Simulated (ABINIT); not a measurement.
# TlBr (Pm-3m): G0W0 in ABINIT against the wavefunction cutoff in GW, part 2 of 2

Aim: move the wavefunction cutoff in GW of a G0W0 run on TlBr (Pm-3m) over a wide range.

ABINIT 10.8.3; PBE and many-body steps on it, plane waves. Known limits of the many-body steps: not at the basis limit; exchange with frozen shells missing; no spin-orbit coupling; coarse k mesh.

So far. Step 2 (Screening, 4×4×4 mesh, 153 bands, screening to 195.9 eV): Local fields lower ε∞ by 15 %. On a Γ-centred mesh this coarse the value itself is usually too large, while a short band sum pulls it down. Step 5 (13.5 Ha): The gap on the mesh goes from 1.86 eV to 2.85 eV, a correction of +0.99 eV.

### 6. Screening, 4×4×4 mesh, 153 bands, screening to 195.9 eV

This step: RPA screening on PBE, plane waves, norm-conserving pseudopotentials.

Input file run.abi:

```
acell 3*1.0 Angstrom
rprim 
  3.980000000000 0.000000000000 0.000000000000
  0.000000000000 3.980000000000 0.000000000000
  0.000000000000 0.000000000000 3.980000000000
ntypat 2
znucl 81 35
natom 2
typat 1 2
xred 
  0.000000000000 0.000000000000 0.000000000000
  0.500000000000 0.500000000000 0.500000000000
pp_dirpath "pseudos"
pseudos "Tl.upf, Br.upf"
ecut 27
ngkpt 4 4 4
nshiftk 1
shiftk 0 0 0
kptopt 1
chksymbreak 0
istwfk *1
occopt 1
irdwfk 1
optdriver 3
nband 153
ecuteps 7.2
inclvkb 2
awtr 1
symchi 1
ecutwfn 20.2
indata_prefix "in"
outdata_prefix "out"
tmpdata_prefix "tmp"
```

The run is started by

```sh
$ OMP_NUM_THREADS=1 mpirun -n 4 abinit run.abi > log
```

Log:

```text
.Version 10.8.3 of ABINIT. v10.8.2 released Aug 2026.

 Symmetries : space group Pm -3 m (#221); Bravais cP (primitive cubic)
[... echo of the input left out ...]
== DATASET  1 ==================================================================
-   mpi_nproc: 4, omp_nthreads: 1 (-1 if OMP is not activated)

--- !DatasetInfo
iteration_state: {dtset: 1, }
dimensions: {natom: 2, nkpt: 10, mband: 153, nsppol: 1, nspinor: 1, nspden: 1, mpw: 1856, }
cutoff_energies: {ecut:  20.2, pawecutdg:  -1.0, }
[...]
--------------------------------------------------------------------------------
[... chi0 elements left out ...]
 For q-point:  0.000010 0.000020 0.000030
  dielectric constant =   6.5261
  dielectric constant without local fields =   7.7029

  Average fulfillment of the sum rule on Im[epsilon] for q-point    1 :    108.40  [%]
[... wings left out ...]
  q-point number  2        q = ( 0.250000, 0.000000, 0.000000) [r.l.u.]
--------------------------------------------------------------------------------
[... chi0 elements left out ...]
  Average fulfillment of the sum rule on Im[epsilon] for q-point    2 :    135.87  [%]

 [... 8 further q-points ...]
```

It took 29 s on 4 MPI ranks of AMD EPYC 7R13 (Zen 3), shared host; peak memory 0.87 GiB; 1.9 min of CPU time.

This step gave:

| Quantity | Value |
| --- | --- |
| ε∞ with local fields, on this mesh, along the program's q direction | 6.526 |
| the same without local fields | 7.703 |
| plasma frequency | 20.91 eV |
| plane waves in the screening matrix | 389 |

### 7. 20.2 Ha

This step: G0W0 on PBE, plane waves, norm-conserving pseudopotentials.

run.abi: that of step 6 with these lines changed.

```diff
@@ -23,8 +23,17 @@
 irdwfk 1
-optdriver 3
+optdriver 4
 nband 153
+gwcalctyp 0
+ecutsigx 20.2
+symsigma 1
+nkptgw 2
+kptgw 
+  0.5000000000 0.0000000000 0.0000000000
+  0.0000000000 0.0000000000 0.0000000000
+bdgw 
+  8 13
+  8 12
 ecuteps 7.2
-inclvkb 2
-awtr 1
-symchi 1
+irdscr 1
+ppmodel 1
 ecutwfn 20.2
```

Log:

```text
.Version 10.8.3 of ABINIT. v10.8.2 released Aug 2026.

 Symmetries : space group Pm -3 m (#221); Bravais cP (primitive cubic)
[... echo of the input left out ...]
== DATASET  1 ==================================================================
-   mpi_nproc: 4, omp_nthreads: 1 (-1 if OMP is not activated)

--- !DatasetInfo
iteration_state: {dtset: 1, }
dimensions: {natom: 2, nkpt: 10, mband: 153, nsppol: 1, nspinor: 1, nspden: 1, mpw: 1856, }
cutoff_energies: {ecut:  20.2, pawecutdg:  -1.0, }
[...]
Band     E0 <VxcDFT>   SigX SigC(E0)      Z dSigC/dE  Sig(E)    E-E0       E
[...]
11   9.211  -8.095  -3.645  -3.992   0.818  -0.222  -7.720   0.375   9.586
       12   9.211  -8.095  -3.645  -3.992   0.818  -0.222  -7.720   0.375   9.586

== END DATASET(S) ==============================================================
================================================================================

 -outvars: echo values of variables after computation  --------
           etotal      0.0000000000E+00
            nband         153
             nkpt          10
          spgroup         221
 [... the other variables as echoed above ...]

 Calculation completed.
```

Run time: 39 s. Hardware: 4 MPI ranks; peak memory 1.1 GiB.

This step gave:

* G0W0 gap on the points computed: 2.829 eV
* starting gap on the mesh: 1.863 eV
* k of the valence top: 0.5, 0, 0
* k of the conduction bottom: 0.5, 0, 0
* least direct G0W0 gap on the computed points: 2.829 eV

Against the run before, the gap moves by −0.026 eV.

### 8. Screening, 4×4×4 mesh, 153 bands, screening to 195.9 eV

This step: RPA screening on PBE, plane waves, norm-conserving pseudopotentials.

run.abi: that of step 7 with these lines changed.

```diff
@@ -23,18 +23,8 @@
 irdwfk 1
-optdriver 4
+optdriver 3
 nband 153
-gwcalctyp 0
-ecutsigx 20.2
-symsigma 1
-nkptgw 2
-kptgw 
-  0.5000000000 0.0000000000 0.0000000000
-  0.0000000000 0.0000000000 0.0000000000
-bdgw 
-  8 13
-  8 12
 ecuteps 7.2
-irdscr 1
-ppmodel 1
-ecutwfn 20.2
+inclvkb 2
+awtr 1
+symchi 1
 indata_prefix "in"
```

Log:

```text
.Version 10.8.3 of ABINIT. v10.8.2 released Aug 2026.

 Symmetries : space group Pm -3 m (#221); Bravais cP (primitive cubic)
[... echo of the input left out ...]
== DATASET  1 ==================================================================
-   mpi_nproc: 4, omp_nthreads: 1 (-1 if OMP is not activated)

--- !DatasetInfo
iteration_state: {dtset: 1, }
dimensions: {natom: 2, nkpt: 10, mband: 153, nsppol: 1, nspinor: 1, nspden: 1, mpw: 2897, }
cutoff_energies: {ecut:  27.0, pawecutdg:  -1.0, }
[...]
--------------------------------------------------------------------------------
[... chi0 elements left out ...]
 For q-point:  0.000010 0.000020 0.000030
  dielectric constant =   6.5279
  dielectric constant without local fields =   7.7052

  Average fulfillment of the sum rule on Im[epsilon] for q-point    1 :    108.42  [%]
[... wings left out ...]
  q-point number  2        q = ( 0.250000, 0.000000, 0.000000) [r.l.u.]
--------------------------------------------------------------------------------
[... chi0 elements left out ...]
  Average fulfillment of the sum rule on Im[epsilon] for q-point    2 :    135.88  [%]

 [... 8 further q-points ...]
```

Wall time 40 s (4 MPI ranks); peak memory 1 GiB; 2.6 min of CPU time.

Numbers from this step:

```yaml
eps_infinity_with_local_fields_on_this_mesh_along_the_program_s_q_direction: 6.528
the_same_without_local_fields: 7.705
plasma_frequency: 20.91 eV
plane_waves_in_the_screening_matrix: 389
```

### 9. 27 Ha

This step: G0W0 on PBE, plane waves, norm-conserving pseudopotentials.

run.abi: that of step 8 with these lines changed.

```diff
@@ -23,8 +23,17 @@
 irdwfk 1
-optdriver 3
+optdriver 4
 nband 153
+gwcalctyp 0
+ecutsigx 27
+symsigma 1
+nkptgw 2
+kptgw 
+  0.5000000000 0.0000000000 0.0000000000
+  0.0000000000 0.0000000000 0.0000000000
+bdgw 
+  8 13
+  8 12
 ecuteps 7.2
-inclvkb 2
-awtr 1
-symchi 1
+irdscr 1
+ppmodel 1
 indata_prefix "in"
```

Log:

```text
.Version 10.8.3 of ABINIT. v10.8.2 released Aug 2026.

 Symmetries : space group Pm -3 m (#221); Bravais cP (primitive cubic)
[... echo of the input left out ...]
== DATASET  1 ==================================================================
-   mpi_nproc: 4, omp_nthreads: 1 (-1 if OMP is not activated)

--- !DatasetInfo
iteration_state: {dtset: 1, }
dimensions: {natom: 2, nkpt: 10, mband: 153, nsppol: 1, nspinor: 1, nspden: 1, mpw: 2897, }
cutoff_energies: {ecut:  27.0, pawecutdg:  -1.0, }
[...]
Band     E0 <VxcDFT>   SigX SigC(E0)      Z dSigC/dE  Sig(E)    E-E0       E
[...]
11   9.211  -8.096  -3.650  -3.992   0.818  -0.222  -7.725   0.371   9.582
       12   9.211  -8.096  -3.650  -3.992   0.818  -0.222  -7.725   0.371   9.582

== END DATASET(S) ==============================================================
================================================================================

 -outvars: echo values of variables after computation  --------
           etotal      0.0000000000E+00
            nband         153
             nkpt          10
          spgroup         221
 [... the other variables as echoed above ...]

 Calculation completed.
```

Elapsed: 40 s, on 4 MPI ranks; peak memory 1.3 GiB.

Numbers from this step:

```
G0W0 gap on the points computed              : 2.83 eV
starting gap on the mesh                     : 1.863 eV
k of the valence top                         : 0.5, 0, 0
k of the conduction bottom                   : 0.5, 0, 0
least direct G0W0 gap on the computed points : 2.83 eV
```

Against the run before, the gap moves by +0.001 eV.

### 10. The runs together

Times are wall times on 4 MPI ranks of AMD EPYC 7R13 (Zen 3), shared host, good to a factor of about two. A run's time includes the screening step that it read.

| run | mesh | bands | screening cutoff (eV) | DFT gap (eV) | gap on the mesh (eV) | direct (eV) | ε∞ used | time |
| --- | --- | --- | --- | --- | --- | --- | --- | --- |
| 8.1 Ha | 4×4×4 | 153 | 195.9 | 1.863 | 2.898 | 2.898 | 6.50 | 59 s |
| 13.5 Ha | 4×4×4 | 153 | 195.9 | 1.863 | 2.855 | 2.855 | 6.53 | 71 s |
| 20.2 Ha | 4×4×4 | 153 | 195.9 | 1.863 | 2.829 | 2.829 | 6.53 | 68 s |
| 27 Ha | 4×4×4 | 153 | 195.9 | 1.863 | 2.830 | 2.830 | 6.53 | 80 s |

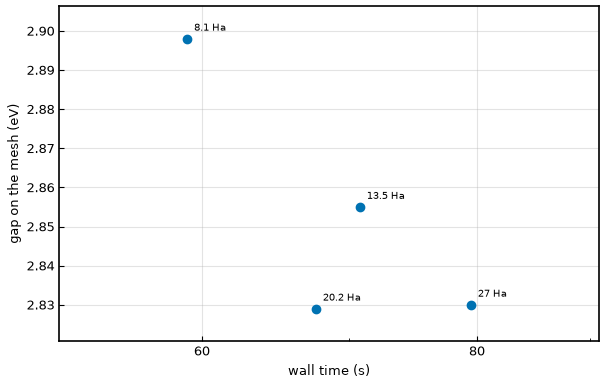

Result against wall time.

### 11. Outcome

```
8.1 Ha       : 2.898 eV
13.5 Ha      : 2.855 eV
20.2 Ha      : 2.829 eV
27 Ha        : 2.830 eV
known limits : not at the basis limit; exchange with frozen shells missing; no spin-orbit coupling; coarse k mesh
```

What this shows: The setting moved: wavefunction cutoff in GW. From 8.1 Ha to 27 Ha the gap moves by −0.07 eV. It holds to 0.03 eV from 13.5 Ha on. Bands and screening cutoff are coupled, so a series along one setting does not show full convergence. The exchange cutoff follows the wavefunction cutoff here. Bands and cutoff are finite, so the gap is not at the basis limit. The miss can reach some tenths of an eV and take either sign; the mesh is an error of its own. In the G0W0 runs levels were corrected at 2 k points alone, so a gap called «on the mesh» is the least over those, and an edge elsewhere would be missed. The 4×4×4 mesh is coarse for this cell, which bears on the long-range parts of exchange and screening. Where an edge is built on 6p states of lead, bismuth or thallium, scalar-relativistic gaps usually stand too wide, by a few tenths to over one eV. The norm-conserving file of at least one element keeps a d shell over frozen s and p shells of the same row. Exchange with those shells is missing from the self-energy, an error of 0.3 to 0.9 eV in cases checked, whose sign depends on which edge lies on those atoms. The many-body steps are scalar-relativistic: spin-orbit coupling is not in them.

[Paths, hosts, dates, memory and timing lines, banners, echoed tables and standing remarks are left out of the program output.]

[Logs are printed without paths, hosts, clocks, repeated set-up lines and the standing remarks that a program may print on its own settings, such as how far it seeks lower states.]

[Runs of the session that timed out or met a known fault of the program may be left out.]

[Hosts, paths, dates, database ids (printed as entryN), source tags and the programs' standing remarks are cut or masked in the printed files.]

[G0W0 gaps are taken among the corrected bands and points alone; a level outside them can change the order at an edge.]

[Where the unnamed code stands beside ABINIT at settings called matched, ABINIT's density can come from a denser mesh and the files from another edition; pairs whose starting gaps differed by over 0.03 eV were left out, so agreement reads better than it is.]
